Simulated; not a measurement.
# P_i (6-fold void) in BP (F-43m), charge −3

How does the lattice of BP (F-43m) respond to P_i (6-fold void) at charge −3, and which states lie at the filling edge? The model is a cell of 54 host atoms with 1 P put in.

Calculated with an electronic-structure code; plane-wave PAW DFT, r2SCAN; relaxation and single points of a defect supercell at fixed charge in a uniform background.

## Step 1: Set-up

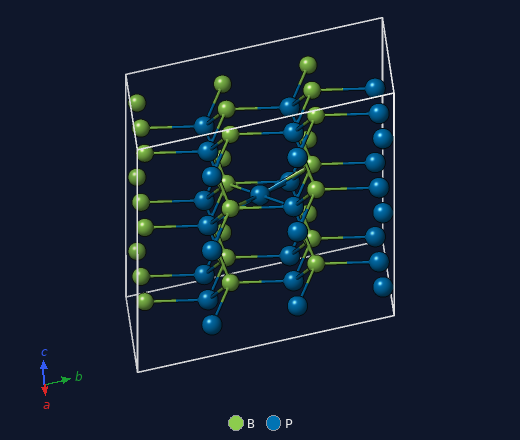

The starting structure, seen slightly off an axis (boron green, phosphorus blue). Bonds to atoms that aren't drawn are left out.

The cell holds 55 atoms: 27 B and 28 P. Cell: a = 9.623 Å, b = 9.623 Å, c = 9.623 Å, α = 60.0°, β = 60.0°, γ = 60.0°. It derives from BP (space group F-43m). Nearest the centre at fractional (0.792, 0.125, 0.292): P55 at 0.00 Å, P38 at 1.88 Å, B3 at 1.88 Å, B45 at 1.88 Å, P50 at 1.88 Å, P20 at 1.88 Å, B39 at 1.88 Å, P52 at 2.95 Å. The cell carries charge −3.

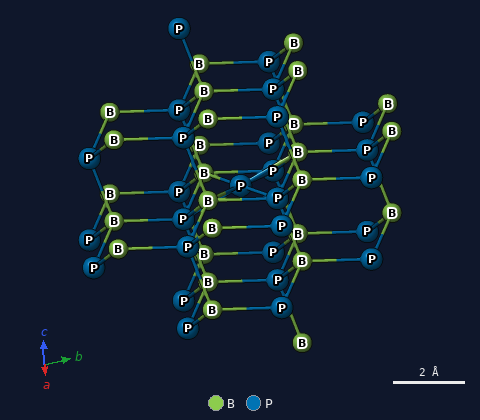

The atoms within 5 Å of the centre.

Coordinates:

```xyz
55
Lattice="0.0000 6.8048 6.8048 6.8048 0.0000 6.8048 6.8048 6.8048 0.0000" Properties=species:S:1:pos:R:3 pbc="T T T"
B     0.0000    0.0000    0.0000
P     3.4024    3.4024    3.4024
B     2.2683    2.2683    0.0000
P     5.6707    5.6707    3.4024
B     4.5365    4.5365    0.0000
P     7.9389    7.9389    3.4024
B     2.2683    0.0000    2.2683
P     5.6707    3.4024    5.6707
B     4.5365    2.2683    2.2683
P     7.9389    5.6707    5.6707
B     6.8048    4.5365    2.2683
P    10.2072    7.9389    5.6707
B     4.5365    0.0000    4.5365
P     7.9389    3.4024    7.9389
B     6.8048    2.2683    4.5365
P    10.2072    5.6707    7.9389
B     9.0731    4.5365    4.5365
P    12.4755    7.9389    7.9389
B     0.0000    2.2683    2.2683
P     3.4024    5.6707    5.6707
B     2.2683    4.5365    2.2683
P     5.6707    7.9389    5.6707
B     4.5365    6.8048    2.2683
P     7.9389   10.2072    5.6707
B     2.2683    2.2683    4.5365
P     5.6707    5.6707    7.9389
B     4.5365    4.5365    4.5365
P     7.9389    7.9389    7.9389
B     6.8048    6.8048    4.5365
P    10.2072   10.2072    7.9389
B     4.5365    2.2683    6.8048
P     7.9389    5.6707   10.2072
B     6.8048    4.5365    6.8048
P    10.2072    7.9389   10.2072
B     9.0731    6.8048    6.8048
P    12.4755   10.2072   10.2072
B     0.0000    4.5365    4.5365
P     3.4024    7.9389    7.9389
B     2.2683    6.8048    4.5365
P     5.6707   10.2072    7.9389
B     4.5365    9.0731    4.5365
P     7.9389   12.4755    7.9389
B     2.2683    4.5365    6.8048
P     5.6707    7.9389   10.2072
B     4.5365    6.8048    6.8048
P     7.9389   10.2072   10.2072
B     6.8048    9.0731    6.8048
P    10.2072   12.4755   10.2072
B     4.5365    4.5365    9.0731
P     7.9389    7.9389   12.4755
B     6.8048    6.8048    9.0731
P    10.2072   10.2072   12.4755
B     9.0731    9.0731    9.0731
P    12.4755   12.4755   12.4755
P     2.8353    7.3719    6.2377
```

Screening for the image-charge correction: ε∞ = 9.31, ε0 = 9.42, computed on the host (DFPT, PBEsol, on the r2SCAN cell), and a cell off the functional's own equilibrium shifts the ionic part.

The cell's shortest repeat is 9.6 Å.

## Step 2: Relaxing the atoms, r2SCAN

Random displacements of about 0.05 Å break the site symmetry at the start, so that the relaxation can reach a distorted minimum if there is one. Forces are taken on a 2×2×2 shifted mesh. The cell holds 3 electrons more than the neutral one, with a uniform background that keeps it neutral on the whole.

qm3.relax/input.yaml reads:

```yaml
crystal:
  lattice:
    - [0.0, 2.26826757, 2.26826757]
    - [2.26826757, 0.0, 2.26826757]
    - [2.26826757, 2.26826757, 0.0]
  atoms:
    - { symbol: B, position: [0.0, 0.0, 0.0] }
    - { symbol: P, position: [0.75, 0.75, 0.75] }
  supercell: [3, 3, 3]
  defects:
    - { interstitial: { symbol: P, position: [0.791667, 0.125, 0.291667] } }
total_charge: -3
basis:
  ecutwfc: 500
  xc_grid: 2
hamiltonian:
  xc: r2scan
kpoints:
  mp_grid: { grid: [2, 2, 2], shift: [0.5, 0.5, 0.5] }
scf:
  occupations: { method: fixed }
  max_iter: 60
output:
  forces: true
  charged_corrections: { epsilon: 9.31, static_epsilon: 9.42 }
relax:
  f_tol: 0.02
  max_steps: 80
  random_displacement: { amplitude: 0.05, seed: 9547 }
checkpoint:
  write: "../qm3.relax.run"
  compress: false
  write_wavefunctions: true
  write_every: 100000
```

Command:

```
$ dft run input.yaml --threads 4 --pin off --max-ram 7536MiB --backend cpu --events-out ev --progress --plain --runs-dir out
```

Numbers of over 12 decimals in the logs are rounded to 6 here.

The program printed:

```text
[... repeated set-up lines and file paths are left out, and long positions are rounded to six places ...]
Engine: dft, aarch64-unknown-linux-gnu
Pseudopotentials: kind: paw
Pseudopotential: B, paw, valence charge 3, recommended cutoff 500 eV (meta_gga), B.paw
Pseudopotential: P, paw, valence charge 5, recommended cutoff 500 eV (meta_gga), P.paw
Functional definition: r2SCAN
  parameter k0 = 0.174
  parameter k1 = 0.065
  parameter a1 = 4.9479
  exchange = r2scan_x(k0 = k0, k1 = k1, a1 = a1)
  correlation = r2scan_c
Crystal: 55 atoms, lattice volume = 630.197 Å³
Basis set: ecut = 500 eV, 16049 PW (Γ), exchange–correlation on 144×144×144 points (8 copies of the dense FFT grid, shifted against one another)
Bands: 167, of which v1, the nominal top of the filled ones, is band 112 counted from 1 (111 counted from 0)
Symmetry: 1 space group operations
k-points: 4 of 8 (time reversal used)
Non-local potential: B, projectors of the file, l = 0: 2, l = 1: 2, l = 2: 1
Non-local potential: P, projectors of the file, l = 0: 2, l = 1: 2, l = 2: 2
PAW form: soft (Blöchl's): semilocal exchange-correlation on the pseudo side does not see the compensation charge
PAW frozen core: B, regenerated for the run's functional (the file was generated under x = pbe(κ = 0.804, μ = 0.219515), c = pbe(β = 0.066725))
PAW frozen core: P, regenerated for the run's functional (the file was generated under x = pbe(κ = 0.804, μ = 0.219515), c = pbe(β = 0.066725))
PAW one-centre angular grid: B, 302 points (default); XC on 160 Gauss nodes
PAW one-centre angular grid: P, 302 points (default); XC on 160 Gauss nodes
Initial density: superposition of atomic densities (neutral atoms scaled as one to the charged cell's electrons: chi_scale 0, normalization atom), corrected by the library's trained network
Initial wavefunctions: pseudopotential atomic-orbital guess
Functional: x = r2scan, c = r2scan; τ floored in thin density (d = 2e-4 eV/Å³)
SCF iter   1: F=—  HF=-25460.566727 eV  |F-HF|=—  |Δ(HF+E_count)|=         —  Δρ=1.03e-2  dr2=2.10e0  dr2_τ=3.97e0  ethr=1.77e-3  ⟨swp⟩=6.2  Hψ=2513  notcnv=0  defer=207
preconditioner: auto → Resta (q_TF=auto, 2.296 Å⁻¹)  ε∞=4.7  [insulator: Δε(μ)=0.090 eV  Ē_g=11.532 eV  n_scr=136 (ndim 8)  ℏωp=22.1 eV  f_vac=0.000  ε∞_Penn≈4.7]
SCF iter   2: F=—  HF=-25461.222496 eV  |F-HF|=—  |Δ(HF+E_count)|=   6.56e-1  Δρ=5.37e-3  dr2=2.22e-1  dr2_τ=8.66e-3  ethr=9.38e-4  ⟨swp⟩=3.5  Hψ=1089  notcnv=0  defer=208
SCF iter   3: F=—  HF=-25461.180008 eV  |F-HF|=—  |Δ(HF+E_count)|=   4.25e-2  Δρ=2.33e-3  dr2=4.13e-2  dr2_τ=1.15e-3  ethr=9.90e-5  ⟨swp⟩=3.5  Hψ=835  notcnv=0  defer=212
SCF iter   4: F=—  HF=-25461.175173 eV  |F-HF|=—  |Δ(HF+E_count)|=   4.83e-3  Δρ=4.63e-4  dr2=3.14e-3  dr2_τ=2.30e-4  ethr=1.84e-5  ⟨swp⟩=3.5  Hψ=1017  notcnv=0  defer=212
SCF iter   5: F=—  HF=-25461.174806 eV  |F-HF|=—  |Δ(HF+E_count)|=   3.67e-4  Δρ=1.55e-4  dr2=1.87e-4  dr2_τ=1.88e-5  ethr=1.40e-6  ⟨swp⟩=3.2  Hψ=933  notcnv=0  defer=212
SCF iter   6: F=—  HF=-25461.174861 eV  |F-HF|=—  |Δ(HF+E_count)|=   5.48e-5  Δρ=4.84e-5  dr2=4.05e-5  dr2_τ=1.33e-6  ethr=8.36e-8  ⟨swp⟩=3.0  Hψ=919  notcnv=0  defer=212
SCF iter   7: F=-25461.174861 eV  HF=-25461.174862 eV  |F-HF|=1.11e-6  |Δ(HF+E_count)|=   4.91e-7  Δρ=1.51e-5  dr2=2.46e-6  dr2_τ=1.14e-7  ethr=4.46e-9  ⟨swp⟩=6.0  Hψ=2122  notcnv=0
SCF 1 converged in 7 iterations: F = -25461.174861 eV  dr2 = 2.46e-6
  greatest PAW one-centre occupation: 0.838 electrons in one spin orbital (limit 2), on the P atom at site 54 (counted from 0), in its partial waves of l = 0
relax step   1: F+E_penalty+E_count = -25461.17486063 eV  Δ(F+E_penalty+E_count) = +0.000e0 eV  max|allowed force component| = 9.085e0 eV/Å  Δτ_max = 0.0000 Å  (7 SCF iters, dr2 threshold 1.00e-5 eV, accepted)
[... the SCF cycles and remarks between the steps are left out from here to the last step ...]
relax step   2: F+E_penalty+E_count = -25464.88430421 eV  Δ(F+E_penalty+E_count) = -3.709e0 eV  max|allowed force component| = 4.055e0 eV/Å  Δτ_max = 0.1581 Å  (6 SCF iters, dr2 threshold 1.00e-4 eV, accepted)
relax step   3: F+E_penalty+E_count = -25466.55626648 eV  Δ(F+E_penalty+E_count) = -1.672e0 eV  max|allowed force component| = 1.376e0 eV/Å  Δτ_max = 0.2000 Å  (6 SCF iters, dr2 threshold 1.00e-4 eV, accepted)
relax step   4: F+E_penalty+E_count = -25467.00856033 eV  Δ(F+E_penalty+E_count) = -4.523e-1 eV  max|allowed force component| = 1.164e0 eV/Å  Δτ_max = 0.1913 Å  (5 SCF iters, dr2 threshold 1.00e-4 eV, accepted)
relax step   5: F+E_penalty+E_count = -25467.38180608 eV  Δ(F+E_penalty+E_count) = -3.732e-1 eV  max|allowed force component| = 6.745e-1 eV/Å  Δτ_max = 0.2000 Å  (5 SCF iters, dr2 threshold 1.00e-4 eV, accepted)
relax step   6: F+E_penalty+E_count = -25467.52762887 eV  Δ(F+E_penalty+E_count) = -1.458e-1 eV  max|allowed force component| = 1.156e0 eV/Å  Δτ_max = 0.1363 Å  (5 SCF iters, dr2 threshold 1.00e-4 eV, accepted)
relax step   7: F+E_penalty+E_count = -25467.94237215 eV  Δ(F+E_penalty+E_count) = -4.147e-1 eV  max|allowed force component| = 8.510e-1 eV/Å  Δτ_max = 0.2000 Å  (6 SCF iters, dr2 threshold 1.00e-4 eV, accepted)
relax step   8: F+E_penalty+E_count = -25468.21662951 eV  Δ(F+E_penalty+E_count) = -2.743e-1 eV  max|allowed force component| = 1.196e0 eV/Å  Δτ_max = 0.1918 Å  (6 SCF iters, dr2 threshold 1.00e-4 eV, accepted)
relax step   9: F+E_penalty+E_count = -25468.47197238 eV  Δ(F+E_penalty+E_count) = -2.553e-1 eV  max|allowed force component| = 5.670e-1 eV/Å  Δτ_max = 0.1963 Å  (5 SCF iters, dr2 threshold 1.00e-4 eV, accepted)
relax step  10: F+E_penalty+E_count = -25468.51486131 eV  Δ(F+E_penalty+E_count) = -4.289e-2 eV  max|allowed force component| = 1.537e-1 eV/Å  Δτ_max = 0.0765 Å  (4 SCF iters, dr2 threshold 7.22e-5 eV, accepted)
relax step  11: F+E_penalty+E_count = -25468.51768563 eV  Δ(F+E_penalty+E_count) = -2.824e-3 eV  max|allowed force component| = 1.043e-1 eV/Å  Δτ_max = 0.0277 Å  (5 SCF iters, dr2 threshold 1.73e-6 eV, accepted)
relax step  12: F+E_penalty+E_count = -25468.52207946 eV  Δ(F+E_penalty+E_count) = -4.394e-3 eV  max|allowed force component| = 3.901e-2 eV/Å  Δτ_max = 0.0066 Å  (4 SCF iters, dr2 threshold 8.00e-7 eV, accepted)
relax step  13: F+E_penalty+E_count = -25468.51944297 eV  Δ(F+E_penalty+E_count) = +2.636e-3 eV  max|allowed force component| = 1.789e-1 eV/Å  Δτ_max = 0.0165 Å  (6 SCF iters, rejected (line search))
relax step  14: F+E_penalty+E_count = -25468.52131300 eV  Δ(F+E_penalty+E_count) = +7.665e-4 eV  max|allowed force component| = 8.762e-2 eV/Å  Δτ_max = 0.0082 Å  (5 SCF iters, rejected (line search))
SCF iter   1: F=—  HF=-25468.522503 eV  |F-HF|=—  |Δ(HF+E_count)|=         —  Δρ=2.58e-4  dr2=4.28e-4  dr2_τ=2.06e-4  ethr=1.55e-6  ⟨swp⟩=5.0  Hψ=1354  notcnv=0  defer=212
SCF iter   2: F=—  HF=-25468.522559 eV  |F-HF|=—  |Δ(HF+E_count)|=   5.64e-5  Δρ=1.39e-4  dr2=1.04e-4  dr2_τ=8.11e-7  ethr=1.91e-7  ⟨swp⟩=2.5  Hψ=955  notcnv=0  defer=211
SCF iter   3: F=—  HF=-25468.522537 eV  |F-HF|=—  |Δ(HF+E_count)|=   2.16e-5  Δρ=1.62e-5  dr2=1.47e-6  dr2_τ=8.59e-8  ethr=4.62e-8  ⟨swp⟩=2.0  Hψ=806  notcnv=0  defer=207
SCF iter   4: F=—  HF=-25468.522313 eV  |F-HF|=—  |Δ(HF+E_count)|=   2.24e-4  Δρ=4.19e-6  dr2=1.22e-7  dr2_τ=3.91e-9  ethr=4.46e-11  ⟨swp⟩=6.0  Hψ=2255  notcnv=0
SCF iter   5: F=-25468.522313 eV  HF=-25468.522313 eV  |F-HF|=1.77e-9  |Δ(HF+E_count)|=   3.22e-8  Δρ=1.02e-6  dr2=9.80e-9  dr2_τ=3.85e-10  ethr=4.46e-11  ⟨swp⟩=4.0  Hψ=1770  notcnv=0
SCF 15 converged in 5 iterations: F = -25468.522313 eV  dr2 = 9.80e-9
relax step  15: F+E_penalty+E_count = -25468.52231316 eV  Δ(F+E_penalty+E_count) = -2.337e-4 eV  max|allowed force component| = 6.558e-3 eV/Å  Δτ_max = 0.0036 Å  (5 SCF iters, accepted)
NSCF: frozen V_eff on 4 k-points
the band table was solved once a step of the walk had ended and its energy, with any forces and stress, was formed, with the checks that follow a solve (3864 applications of the Hamiltonian). They found nothing against the state; [...]
iter 1 solved again at ethr=4.39e-12 eV; its pass at ethr=3.10e-3 eV (dr2=9.83e-9 eV) is discarded
SCF iter   1: F=—  HF=-25468.522313 eV  |F-HF|=—  |Δ(HF+E_count)|=         —  Δρ=1.02e-6  dr2=9.83e-9  dr2_τ=3.86e-10  ethr=4.39e-12  ⟨swp⟩=1.0  Hψ=1868  notcnv=0
SCF iter   2: F=-25468.522313 eV  HF=-25468.522313 eV  |F-HF|=1.05e-9  |Δ(HF+E_count)|=   1.14e-9  Δρ=6.00e-7  dr2=2.10e-9  dr2_τ=4.69e-11  ethr=4.39e-12  ⟨swp⟩=3.0  Hψ=1257  notcnv=0
SCF 16 converged in 2 iterations: F = -25468.522313 eV  dr2 = 2.10e-9
NSCF: frozen V_eff on 4 k-points
the band table was solved once a step of the walk had ended and its energy, with any forces and stress, was formed, with the checks that follow a solve (2425 applications of the Hamiltonian). They found nothing against the state; [...]
SCF converged after 2 iterations
Free energy (F): -25468.522313 eV
Harris-Foulkes:  -25468.522313 eV  (|F-HF|=1.05e-9)
Internal energy: -25468.522313 eV  (E = F + TS)
E sigma→0 (E₀):  -25468.522313 eV
Fermi energy:    11.408192 eV
--- Per-component energies (eV) ---
  E_band       = 610.469381
  E_kinetic    = 3444.157426
  E_local      = -1847.458765  (includes V_loc(G=0)·N_el)
  E_nonlocal   = 1240.762992
  E_hartree    = 490.211180
  E_xc         = -2562.670558
  E_vxc        = -3050.366801  (∫ρ·V_xc dr)
  E_paw        = -18286.930629  (= ΣΔE_a)
  E_vpaw       = -297.443719  (= ΣTr[D̂ρ^β])
  E_aug_tail   = -0.000028  (compensation charges beyond the density's cutoff)
  E_vtau       = 140.395893  (kinetic-family band-sum trace: ∫τ·v_τ [+ j·A + Jᵃ·Aᵃ] dr)
  E_ewald      = -7943.552416
  E_core_change = -3.041516  (= ΣΔE_core)
  E_smearing   = -0.000000  (= −TS)
  E_closure    = 0.000000  (closes the sum)
  E_deformation_potential = -49.933480  (in the stress; not in F)
  Σ components = -25468.522313   (vs F -25468.522313, Δ=0.00e0)
--- Forces (eV/Å), atoms counted from 1 ---
  atom   1  B      0.00048511     0.00257362    -0.00064439
  atom   2  P     -0.00158667     0.00063895     0.00092484
  atom   3  B     -0.00008225    -0.00159733    -0.00098126
  [... 16 atoms left out ...]
  atom  20  P     -0.00132021     0.00213663     0.00075849
  [... 1 atom left out ...]
  atom  22  P      0.00064822     0.00037177     0.00007597
  [... 15 atoms left out ...]
  atom  38  P     -0.00109372     0.00141662     0.00175700
  atom  39  B     -0.00104084    -0.00046555    -0.00075096
  [... 1 atom left out ...]
  atom  41  B     -0.00032194     0.00039194    -0.00041682
  [... 3 atoms left out ...]
  atom  45  B      0.00084128    -0.00207826    -0.00118973
  [... 4 atoms left out ...]
  atom  50  P      0.00653856    -0.00137371     0.00186272
  [... 1 atom left out ...]
  atom  52  P      0.00044268     0.00093958     0.00095136
  [... 2 atoms left out ...]
  atom  55  P     -0.00474825     0.00274387    -0.00029243
  max |Σ_I F_I| component: 1.10e-3 eV/Å
--- Charged-cell corrections in eV (Makov–Payne, q = -3.000 e, ε = 9.420) ---
  F (periodic)     = -25468.522313  (uncorrected; the corrections below are reported, never added to it)
  E_corr1          = +2.317363  (monopole, q²α_M/2εL)
  F Makov-Payne    = -25466.204950  (F + E_corr1; no measured alignment; for a localised charge, not one spread in a band: unchecked)
  no potential alignment in this run, which stands beside a crystal: run the host's input off dft write-host-input, and read the two finished runs by dft place-levels (neither reads a slab, a wire or a sheet, whose cell leaves a vacuum)
--- Band table (eV) ---
  k-point 0: bands = ["-7.0004", "-5.9981", "-5.4290", "-5.3500", [... 159 left out ...] "16.6738", "16.7228", "16.8214", "16.9011"]
  k-point 1: bands = ["-6.7317", "-6.2525", "-5.8732", "-5.6261", [... 159 left out ...] "15.9706", "16.0144", "16.0600", "16.1002"]
  [... further k-points left out ...]
--- Relaxed structure (15 steps of the walk, 13 accepted, 0 SCFs on fresh bases) ---
  F+E_penalty+E_count = -25468.52231316 eV   max|allowed force component| = 6.558e-3 eV/Å
  atoms:
    - { symbol: B, position: [0.017518, -0.004484, -0.035514] }
    - { symbol: P, position: [0.245706, 0.252250, 0.252267] }
    - { symbol: B, position: [-0.012308, 0.025192, 0.358466] }
    [... 16 atoms left out ...]
    - { symbol: P, position: [0.568660, 0.259583, 0.255153] }
    [... 1 atom left out ...]
    - { symbol: P, position: [0.578259, 0.254413, 0.586617] }
    [... 15 atoms left out ...]
    - { symbol: P, position: [0.911123, 0.266209, 0.257212] }
    - { symbol: B, position: [0.638304, 0.013182, 0.348593] }
    [... 1 atom left out ...]
    - { symbol: B, position: [0.660255, 0.004792, 0.672321] }
    [... 3 atoms left out ...]
    - { symbol: B, position: [0.659013, 0.341817, 0.338064] }
    [... 4 atoms left out ...]
    - { symbol: P, position: [1.035384, 0.853258, 0.183125] }
    [... 1 atom left out ...]
    - { symbol: P, position: [0.909557, 0.922306, 0.593964] }
    [... 2 atoms left out ...]
    - { symbol: P, position: [0.845461, 0.042294, 0.264667] }
```

Run time: 5.8 min. Hardware: 4 threads of Arm Neoverse V2, shared host; peak memory 3.1 GiB; 22 min of CPU time.

Relaxation path:

```csv
step,energy less that of the first step (eV),largest force component (eV/Å)
1,0.0000,9.0850
2,-3.7094,4.0549
3,-5.3814,1.3761
4,-5.8337,1.1641
5,-6.2069,0.6745
6,-6.3528,1.1557
7,-6.7675,0.8510
8,-7.0418,1.1964
9,-7.2971,0.5670
10,-7.3400,0.1537
11,-7.3428,0.1043
12,-7.3472,0.0390
13,-7.3446,0.1789
14,-7.3465,0.0876
15,-7.3475,0.0066
```

Relaxation steps 13, 14 were tried and not accepted.

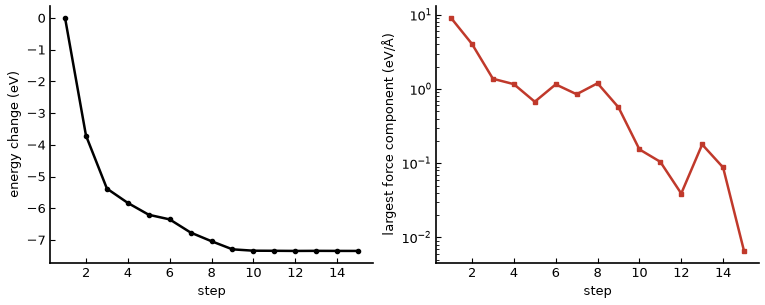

Energy and largest force along the relaxation.

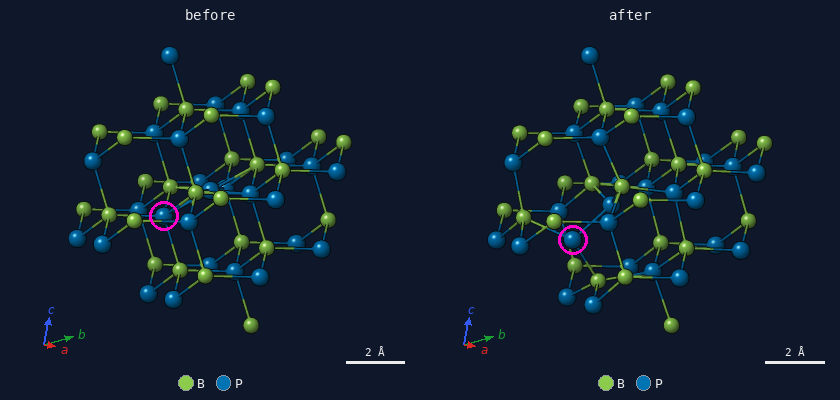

Before and after: the atoms that start within 5 Å of the centre. P50, which moves most, is ringed if it is among them.

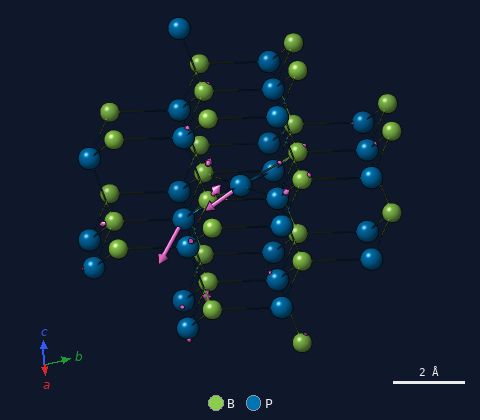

Displacements in the relaxation from the typed sites near the centre, exaggerated, the mean shift taken out; the longest in the cell stands for 1.03 Å.

The atoms that moved most (Å, from the sites as typed, ahead of the random displacement, the mean shift of all atoms taken out):

```csv
atom,dx,dy,dz,length
P50,-0.888,0.358,0.379,1.030
P55,-0.748,0.187,-0.194,0.795
B3,0.341,0.092,0.090,0.364
B1,-0.274,-0.118,0.091,0.312
B39,0.192,-0.084,-0.101,0.233
P38,0.158,0.016,0.075,0.175
B15,-0.128,0.056,-0.099,0.171
P18,-0.095,-0.040,0.073,0.126
```

The largest force component ends at 0.0066 eV/Å, within the tolerance of 0.02 eV/Å. The energy fell by 7.35 eV, counted from the randomly displaced start.

Neighbours of P55 at the end:

```csv
atom,distance (Å)
B39,1.851
B3,1.891
P50,1.983
P20,2.441
P38,2.492
B1,2.657
B45,2.761
P42,2.762
```

Among the bonds that opened: P50–B3 1.96 to 2.66 Å; P50–B39 1.96 to 3.16 Å.

Among the atoms that came to bonding distance: P50–P8 2.44 Å (from 3.21); P50–P18 2.49 Å (from 3.21).

(Part 1 of 2 ends here.)

[Logs are printed without paths, hosts, clocks, repeated set-up lines and the standing remarks that a program may print on its own settings, such as how far it seeks lower states.]

[Hosts, paths, dates, database ids (printed as entryN), source tags and the programs' standing remarks are cut or masked in the printed files.]

[A defect's name tells the site on which it was built; relaxed atoms can leave that site.]

[For some hosts the program warned that the k-mesh of the response run may be too coarse for force constants and the static dielectric constant; such warnings are not shown here.]
